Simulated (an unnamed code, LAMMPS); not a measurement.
# How settings change the result for glassy NaFeSi2O6 (120 atoms)

One fixed geometry of glassy NaFeSi2O6 (120 atoms) is solved on a ladder of settings. A setting counts as converged where the r.m.s. difference of forces stays under 1 % of the r.m.s. force.

Program: the unnamed code. Level of theory: Kohn-Sham DFT, PBE, PAW (set soft_2), plane waves. Results are calculated unless marked as measured.

**Experiments to compare with.** Gaussian fit of the first maximum of the total correlation function from room-temperature neutron diffraction (“Nature and distribution of iron sites in a sodium silicate glass   investigated by neutron diffraction and EPSR simulation”, 2008, arxiv:0805.1850): nearest Si–O distance 1.63 Å; number of O about Si 3.9; nearest Fe–O distance 1.89 Å (by neutron diffraction, T(r) peak position); nearest O–O distance 2.66 Å (by neutron diffraction, T(r) peak position); number of O about Fe 4.3 (by neutron diffraction with Fe isotope substitution, Gaussian fit).

### 1. Set-up

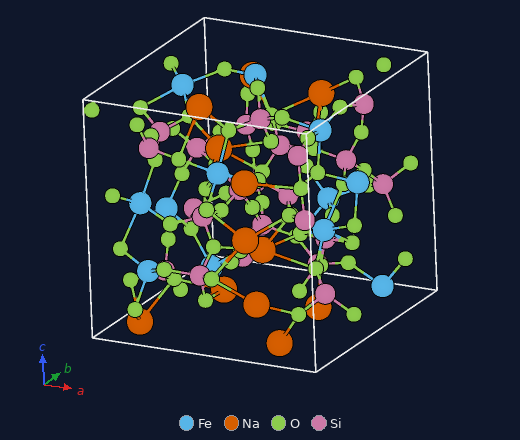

The cell as given, slightly off an axis (iron blue, sodium orange, oxygen green, silicon pink). Bonds to atoms that aren't drawn are left out. Some periodic images of atoms are drawn too.

The cell holds 120 atoms: 12 Fe, 12 Na, 72 O and 24 Si. Its edges and angles: a = 11.856 Å, b = 11.856 Å, c = 11.856 Å, α = 90.0°, β = 90.0°, γ = 90.0°. 120 atoms (12 Fe, 12 Na, 72 O, 24 Si) placed at random at 2.76 g/cm³, melted at 4500 K for 20 ps at fixed volume with the Morse and Coulomb pair potential with partial charges (Pedone, Malavasi, Menziani, Cormack and Segre, J. Phys. Chem. B 110, 11780 (2006)). Quenched from 4500 K to 300 K at 10 K/ps and fixed volume, held 5 ps.

What the set-up can't give: The quench rate of 10 K/ps far exceeds what a furnace or splat quench reaches, so expect more defects and frozen-in strain than in a real sample. The starting topology of bonds comes from the classical model, and needn't be the one that DFT or experiment would give. Without a Hubbard term or exact exchange, open shells on Fe are likely too delocalised. Sampling is at Γ alone, for a cell whose shortest periodic width is 12 Å.

### 2. Making the structure

A classical potential makes the cell.

This step: classical MD, Morse and Coulomb pair potential with partial charges (Pedone, Malavasi, Menziani, Cormack and Segre, J. Phys. Chem. B 110, 11780 (2006)) (LAMMPS 22 Jul 2025 - Update 4).

The input, in.lmp:

```
# melt-quench of Fe12Na12O72Si24
units metal
atom_style charge
boundary p p p
region box block 0 11.8563 0 11.8563 0 11.8563
create_box 4 box
mass 1 55.8450   # Fe
mass 2 22.9898   # Na
mass 3 15.9990   # O
mass 4 28.0850   # Si
create_atoms 1 random 12 40881 NULL overlap 1.5 maxtry 2000
create_atoms 2 random 12 40888 NULL overlap 1.5 maxtry 2000
create_atoms 3 random 72 40895 NULL overlap 1.5 maxtry 2000
create_atoms 4 random 24 40902 NULL overlap 1.5 maxtry 2000
pair_style hybrid/overlay pedone 5.5 coul/long 8.0
pair_coeff * * coul/long
pair_coeff 1 3 pedone 0.418981 1.620376 2.382183 2   # Fe-O
pair_coeff 2 3 pedone 0.023363 1.763867 3.006315 5   # Na-O
pair_coeff 3 3 pedone 0.042395 1.379316 3.618701 22   # O-O
pair_coeff 3 4 pedone 0.340554 2.006700 2.100000 1   # Si-O
set type 1 charge 1.8
set type 2 charge 0.6
set type 3 charge -1.2
set type 4 charge 2.4
kspace_style pppm 1.0e-4
neigh_modify delay 0 every 1 check yes
thermo_style custom step time temp pe press density
thermo_modify norm yes
timestep 0.002
thermo 100
min_style cg
minimize 1e-4 1e-4 200 2000
reset_timestep 0
velocity all create 4500 40882 mom yes dist gaussian
# [... 11 lines left out ...]
fix md all nvt temp 4500 300 0.2
run 210000 post no
unfix md
thermo 1250
fix md all nvt temp 300 300 0.2
run 2500 post no
unfix md
write_dump all custom glass.dump id type xs ys zs modify sort id
```

The run is started by

```
lmp -in in.lmp -log none -nocite
```

Numbers of over 12 decimals in the logs are rounded to 6 here.

Log:

```text
LAMMPS (22 Jul 2025 - Update 4)
Created orthogonal box = (0 0 0) to (11.8563 11.8563 11.8563)
Created 12 atoms
Created 12 atoms
Created 72 atoms
Created 24 atoms
PPPM initialization ...
  G vector (1/distance) = 0.37456909
  grid = 12 12 12
  estimated relative force accuracy = 8.0154835e-05
   Step          Time           Temp          PotEng         Press         Density
         0   0              0             -1.9310536      476584.07      2.7618017
        89   0.178          0             -14.301036     -23111.399      2.7618017
89 steps with 120 atoms
Minimization stats:
  Stopping criterion = energy tolerance
  Energy initial, next-to-last, final =
     -1.93105363209232  -14.2997318365646  -14.3010361799406
  Force two-norm initial, final = 312.02492 3.00509
  Iterations, force evaluations = 89 115
   Step          Time           Temp          PotEng         Press         Density
         0   0              4500          -14.301036      21249.024      2.7618017
       500   1              1984.0695     -14.128165     -26272.203      2.7618017
      1000   2              2182.4499     -14.137478     -29318.3        2.7618017
1000 steps with 120 atoms
   Step          Time           Temp          PotEng         Press         Density
      1000   2              2182.4499     -14.137478     -29318.3        2.7618017
      1666   3.332          4851.9321     -13.731719      7926.7404      2.7618017
      3332   6.664          4896.486      -13.65761       14489.244      2.7618017
      4998   9.996          4844.7038     -13.773437      63609.471      2.7618017
      6664   13.328         4362.8958     -13.726907      53945.595      2.7618017
      8330   16.66          4574.2602     -13.656813      29486.632      2.7618017
      9996   19.992         4351.1908     -13.647474      17124.54       2.7618017
[... 1 line left out ...]
10000 steps with 120 atoms
   Step          Time           Temp          PotEng         Press         Density
[... 12 lines left out ...]
210000 steps with 120 atoms
   Step          Time           Temp          PotEng         Press         Density
    221000   442            311.28307     -14.473188     -51307.534      2.7618017
    221250   442.5          273.44738     -14.478444     -39658.104      2.7618017
    222500   445            339.67111     -14.474466     -47235.798      2.7618017
    223500   447            304.49319     -14.477166     -43913.651      2.7618017
2500 steps with 120 atoms
```

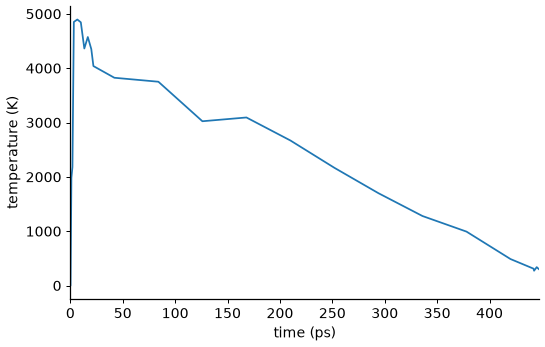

Temperature against time.

### 3. Plane-wave single point

This run is the reference for what follows, at a cutoff of 420 eV.

The input, input.yaml:

```yaml
crystal:
  lattice:
    - [11.8563, 0.0, 0.0]
    - [0.0, 11.8563, 0.0]
    - [0.0, 0.0, 11.8563]
  atoms:
    - { symbol: Fe, position: [0.14913, 0.53871, 0.8977], spin: 5.0 }
    - { symbol: Fe, position: [0.43536, 0.61658, 0.95403], spin: 5.0 }
    - { symbol: Fe, position: [0.82219, 0.42832, 0.42464], spin: -5.0 }
    - { symbol: Fe, position: [0.02793, 0.58675, 0.34511], spin: 5.0 }
    - { symbol: Fe, position: [0.17244, 0.16245, 0.24958], spin: 5.0 }
    - { symbol: Fe, position: [0.60702, 0.85709, 0.37864], spin: -5.0 }
    - { symbol: Fe, position: [0.08959, 0.26808, 0.48592], spin: -5.0 }
    - { symbol: Fe, position: [0.9721, 0.44727, 0.63961], spin: -5.0 }
    - { symbol: Fe, position: [0.159, 0.69574, 0.08159], spin: -5.0 }
    - { symbol: Fe, position: [0.86587, 0.35355, 0.8747], spin: 5.0 }
    - { symbol: Fe, position: [0.49475, 0.17719, 0.7002], spin: 5.0 }
    - { symbol: Fe, position: [0.82793, 0.8709, 0.03806], spin: -5.0 }
    - { symbol: Na, position: [0.40578, 0.34944, 0.14096] }
    - { symbol: Na, position: [0.09062, 0.22643, 0.00371] }
    - { symbol: Na, position: [0.30904, 0.8206, 0.86532] }
    - { symbol: Na, position: [0.70788, 0.00807, 0.74827] }
    - { symbol: Na, position: [0.73581, 0.51268, 0.05985] }
    - { symbol: Na, position: [0.64536, 0.10746, 0.46494] }
    - { symbol: Na, position: [0.74161, 0.00605, 0.24488] }
    - { symbol: Na, position: [0.64799, 0.76124, 0.85909] }
    - { symbol: Na, position: [0.60452, 0.31619, 0.3482] }
    - { symbol: Na, position: [0.43332, 0.15998, 0.9768] }
    - { symbol: Na, position: [0.74051, 0.18203, 0.02259] }
    - { symbol: Na, position: [0.3666, 0.42391, 0.70233] }
    - { symbol: O, position: [0.18034, 0.76925, 0.62606] }
    - { symbol: O, position: [0.22682, 0.94326, 0.49712] }
    - { symbol: O, position: [0.36437, 0.87645, 0.64995] }
    - { symbol: O, position: [0.53871, 0.01525, 0.31972] }
    - { symbol: O, position: [0.38669, 0.63598, 0.38449] }
    - { symbol: O, position: [0.50628, 0.76685, 0.23594] }
    - { symbol: O, position: [0.6504, 0.22087, 0.67889] }
    - { symbol: O, position: [0.97841, 0.39608, 0.4769] }
    - { symbol: O, position: [0.429, 0.15535, 0.16623] }
    - { symbol: O, position: [0.0271, 0.02104, 0.95226] }
    - { symbol: O, position: [0.52319, 0.47451, 0.96146] }
    - { symbol: O, position: [0.49171, 0.28433, 0.84422] }
    - { symbol: O, position: [0.86753, 0.51507, 0.91658] }
    - { symbol: O, position: [0.9306, 0.87944, 0.16405] }
    - { symbol: O, position: [0.30667, 0.67078, 0.17994] }
    - { symbol: O, position: [0.03613, 0.65524, 0.93195] }
    - { symbol: O, position: [0.8505, 0.14742, 0.17053] }
    - { symbol: O, position: [0.37166, 0.08833, 0.77317] }
    - { symbol: O, position: [0.02825, 0.20336, 0.30847] }
    - { symbol: O, position: [0.18758, 0.20018, 0.80601] }
    - { symbol: O, position: [0.93919, 0.04846, 0.74562] }
    - { symbol: O, position: [0.68106, 0.64187, 0.18232] }
    - { symbol: O, position: [0.89806, 0.19162, 0.9019] }
    - { symbol: O, position: [0.57458, 0.88057, 0.72738] }
    - { symbol: O, position: [0.49067, 0.6326, 0.78929] }
    - { symbol: O, position: [0.06476, 0.71211, 0.22329] }
    - { symbol: O, position: [0.87281, 0.66848, 0.75984] }
    - { symbol: O, position: [0.15708, 0.07122, 0.11741] }
    - { symbol: O, position: [0.85356, 0.33963, 0.69939] }
    - { symbol: O, position: [0.92652, 0.82008, 0.36535] }
    - { symbol: O, position: [0.31803, 0.83905, 0.32592] }
    - { symbol: O, position: [0.11174, 0.92065, 0.3071] }
    - { symbol: O, position: [0.36974, 0.41622, 0.44614] }
    - { symbol: O, position: [0.85289, 0.54396, 0.58298] }
    - { symbol: O, position: [0.58357, 0.45513, 0.75267] }
    - { symbol: O, position: [0.30775, 0.04916, 0.31461] }
    - { symbol: O, position: [0.07879, 0.57087, 0.694] }
    - { symbol: O, position: [0.2357, 0.42754, 0.81842] }
    - { symbol: O, position: [0.2818, 0.64428, 0.94749] }
    - { symbol: O, position: [0.11982, 0.34704, 0.64543] }
    - { symbol: O, position: [0.82878, 0.72316, 0.96509] }
    - { symbol: O, position: [0.81032, 0.98216, 0.92538] }
    - { symbol: O, position: [0.23383, 0.00956, 0.92491] }
    - { symbol: O, position: [0.83484, 0.32648, 0.29886] }
    - { symbol: O, position: [0.08002, 0.62937, 0.48373] }
    - { symbol: O, position: [0.09552, 0.471, 0.26607] }
    - { symbol: O, position: [0.48452, 0.5552, 0.57665] }
    - { symbol: O, position: [0.74499, 0.93324, 0.42683] }
    - { symbol: O, position: [0.16065, 0.8511, 0.0491] }
    - { symbol: O, position: [0.68637, 0.85614, 0.12045] }
    - { symbol: O, position: [0.20452, 0.30958, 0.17216] }
    - { symbol: O, position: [0.13149, 0.48925, 0.05367] }
    - { symbol: O, position: [0.67133, 0.50583, 0.36065] }
    - { symbol: O, position: [0.70057, 0.34509, 0.90806] }
    [... 36 atom lines left out ...]
    - { symbol: Si, position: [0.72429, 0.61114, 0.31103] }
    - { symbol: Si, position: [0.14925, 0.63475, 0.60139] }
    - { symbol: Si, position: [0.91854, 0.24599, 0.23299] }
    - { symbol: Si, position: [0.9227, 0.06345, 0.87628] }
    - { symbol: Si, position: [0.36112, 0.2798, 0.46475] }
    - { symbol: Si, position: [0.49471, 0.90501, 0.62667] }
magnetization:
  spin_polarized: true
kpoints:
  mp_grid: { grid: [1, 1, 1] }
hamiltonian:
  xc: pbe
scf:
  occupations: { method: gaussian, width: 0.05 }
  lower_state_search: "off"
output:
  forces: true
  stress: true
  populations: intrinsic
  dos:
    method: { smearing: { sigma: 0.08 } }
    de: 0.1
    projected: { site_lists: { Fe: [Fe], Na: [Na], O: [O], Si: [Si] } }
  eigenvalues: true
  write_density: true
  write_potential: true
  volumetric_format: npy
```

The run is started by

```
dft run input.yaml --threads 4 --pin off --max-ram 8192MiB --backend cpu --events-out ev --progress --plain --runs-dir out
```

Log:

```text
Engine: dft, aarch64-unknown-linux-gnu
Pseudopotentials: kind: paw
Pseudopotential: Fe, paw, valence charge 16, recommended cutoff 420 eV (normal), Fe.paw
Pseudopotential: Na, paw, valence charge 9, recommended cutoff 420 eV (normal), Na.paw
Pseudopotential: O, paw, valence charge 6, recommended cutoff 420 eV (normal), O.paw
Pseudopotential: Si, paw, valence charge 4, recommended cutoff 420 eV (normal), Si.paw
Functional definition: PBE
  parameter kappa = 0.804
  parameter beta = 0.066725
  exchange = pbe_x(kappa = kappa, mu = beta*pi^2/3)
  correlation = pbe_c(beta = beta)
Crystal: 120 atoms, lattice volume = 1666.662 Å³
Basis set: ecut = 420 eV, 32531 PW (Γ), exchange–correlation on 160×160×160 points (8 copies of the dense FFT grid, shifted against one another)
Bands: 564, of which v1, the nominal top of the filled ones, is band 414 counted from 1 (413 counted from 0)
Symmetry: 1 space group operations
Space group: P1 (ITA 1), of the structure as read, at distance tolerance 1.2e-4 Å
Magnetic group: BNS 1.1 (UNI 1), of the structure as read, at distance tolerance 1.2e-4 Å
k-points: 1
Non-local potential: Fe, projectors of the file, l = 0: 3, l = 1: 2, l = 2: 3, l = 3: 1
Non-local potential: Na, projectors of the file, l = 0: 3, l = 1: 2, l = 2: 1
Non-local potential: O, projectors of the file, l = 0: 2, l = 1: 2, l = 2: 1
Non-local potential: Si, projectors of the file, l = 0: 2, l = 1: 2, l = 2: 2
PAW form: soft (Blöchl's): semilocal exchange-correlation on the pseudo side does not see the compensation charge
PAW one-centre angular grid: Fe, 590 points (default); XC on 64 Gauss nodes
PAW one-centre angular grid: Na, 110 points (default); XC on 64 Gauss nodes
PAW one-centre angular grid: O, 110 points (default); XC on 64 Gauss nodes
PAW one-centre angular grid: Si, 110 points (default); XC on 64 Gauss nodes
Initial density: superposition of atomic densities (chi_scale 0.1, normalization cell, long waves 96 % of neutral atoms (reshape's long-wave potential 1.96 eV rms, cloud 2.32 Å wide))
Starting moments: Σ|m| = 60 μB on 12 of 120 sites
Starting magnetic order: compensated ferrimagnet; no operation exchanges its spin sublattices
Initial wavefunctions: pseudopotential atomic-orbital guess
Functional: x = pbe(κ = 0.804, μ = 0.219515), c = pbe(β = 0.066725)
SCF iter   1: F=—  HF=-127882.806812 eV  |F-HF|=—  |Δ(HF+E_count)|=         —  Δρ=1.80e-1 (↑1.77e-1 ↓1.80e-1)  dr2=1.49e3  dr2_m=2.09e2  M=0.227 μB ∫|m|=26.133 μB  β_m=0.30  ethr=3.10e-3  ⟨swp⟩=6.0  Hψ=4705  notcnv=0  defer=34
[...]
SCF 1 converged in 26 iterations: F = -127791.190773 eV  dr2 = 4.61e-8
[...]
SCF converged after 26 iterations
Magnetization: -0.0004 μB (413.9998 up, 414.0002 down)
Absolute magnetization: 57.5621 μB (∫|ρ↑−ρ↓|, with the PAW one-centre terms)
Spin contamination: 29.4544 ħ² per cell (⟨S²⟩ above its minimum at these occupations)
Per-site moments (μB) at R_I (Å): [(3.672136, 0.790702), (3.512019, 0.763810), (-3.713498, 0.793926), (3.533414, 0.753637), (3.614195, 0.787580), [...]
Free energy (F): -127791.190773 eV
Harris-Foulkes:  -127791.190773 eV  (|F-HF|=1.64e-8)
Internal energy: -127791.190719 eV  (E = F + TS)
E sigma→0 (E₀):  -127791.190746 eV
Entropy (-TS):   -0.000053 eV (-0.000 meV/atom)
Fermi energy:    4.567660 eV
--- Per-component energies (eV) ---
  E_band       = -9870.417771
  E_kinetic    = 19327.371988
  E_local      = -101543.941785  (includes V_loc(G=0)·N_el)
  E_nonlocal   = 8147.657576
  E_hartree    = 40629.948468
  E_xc         = -8514.155136
  E_vxc        = -10314.383038  (∫ρ·V_xc dr)
  E_paw        = -43303.487258  (= ΣΔE_a)
  E_vpaw       = -6747.213156  (= ΣTr[D̂ρ^β])
  E_aug_tail   = 0.192447  (compensation charges beyond the density's cutoff)
  E_ewald      = -42534.777020
  E_smearing   = -0.000053  (= −TS)
  E_closure    = -0.000000  (closes the sum)
  Σ components = -127791.190773   (vs F -127791.190773, Δ=0.00e0)
--- Forces (eV/Å), atoms counted from 1 ---
  atom   1  Fe    -0.33855954    -0.41873456     0.24143900
  atom   2  Fe     1.56883190    -0.85929572    -1.17749960
  atom   3  Fe     0.10860849     0.52875450    -0.55655080
  atom   4  Fe    -0.73880668     0.32765217    -0.31096063
  atom   5  Fe     0.02478251     1.07807277    -0.44292107
  atom   6  Fe    -0.82606745    -0.68685621     1.44976099
  atom   7  Fe    -1.11511931     0.68222186     0.63634474
  atom   8  Fe     0.26569507    -0.08087036    -0.51816893
[...]
atom  13  Na    -0.61246064     0.11993258     0.03197214
  atom  14  Na    -0.13776987    -0.16649352    -0.64083206
[...]
atom 119  Si    -1.23452123     0.36198206    -0.28284028
  atom 120  Si     0.75023774     1.39218544    -1.40792178
  max |Σ_I F_I| component: 1.95e-4 eV/Å
--- Stress (GPa, compression-positive) ---
        1.051901      -0.331152      -1.119978
       -0.331153       2.477049       0.381487
       -1.119979       0.381486       3.480296
  P = ⅓ Tr σ = 2.3364 GPa (23.364 kbar)
--- Band table (eV) ---
  k-point 0 ↑: bands = ["-86.6153", "-86.4775", "-86.3967", "-86.2433", [... 548 levels ...], "14.5826", "14.6225", "14.6283", "14.6902", "14.7216", "14.7710", "14.8172", "14.8712", "14.8923", "14.9017", "14.9419", "14.9665"]
  k-point 0 ↓: bands = ["-86.6855", "-86.4757", "-86.1772", "-86.1618", [... 548 levels ...], "14.5748", "14.5975", "14.6245", "14.6709", "14.7111", "14.7504", "14.8029", "14.8143", "14.8744", "14.8835", "14.9129", "14.9850"]
--- intrinsic populations: 120 sites ---
  site symbol       q [e]    m [muB]
     0     Fe     14.4876     3.9336
     1     Fe     14.5570     3.8605
     2     Fe     14.4643    -3.9490
[...]
119     Si      2.3584    -0.0011
  spilling = 0.000000 (of n_electrons = 828.000000)
```

Run time: 3.1 min. Hardware: 4 threads of Arm Neoverse V1, shared host; peak memory 4.5 GiB; 12 min of CPU time.

The column dr2 measures how far the density is from self-consistency, as an energy; F and HF (Harris–Foulkes) agree once it is small.

Read from the output:

```yaml
free_energy: -127791.1908 eV
free_energy_per_atom: -1064.9266 eV/atom
scf_cycles: 26
pressure: 2.336 GPa
r_m_s_force_component: 1.234 eV/Å
longest_force: 5.952 eV/Å
fermi_energy: 4.568 eV
spacing_of_highest_filled_and_lowest_empty_level: 0.2505 eV
absolute_moment: 57.56 μB
```

The r.m.s. force component of 1.2 eV/Å and the pressure of 2.3 GPa set the scale for the differences below.

[end of part 1 of 4]

[Logs are printed without paths, hosts, clocks, repeated set-up lines and the standing remarks that a program may print on its own settings, such as how far it seeks lower states.]

[Hosts, paths, dates, database ids (printed as entryN), source tags and the programs' standing remarks are cut or masked in the printed files.]
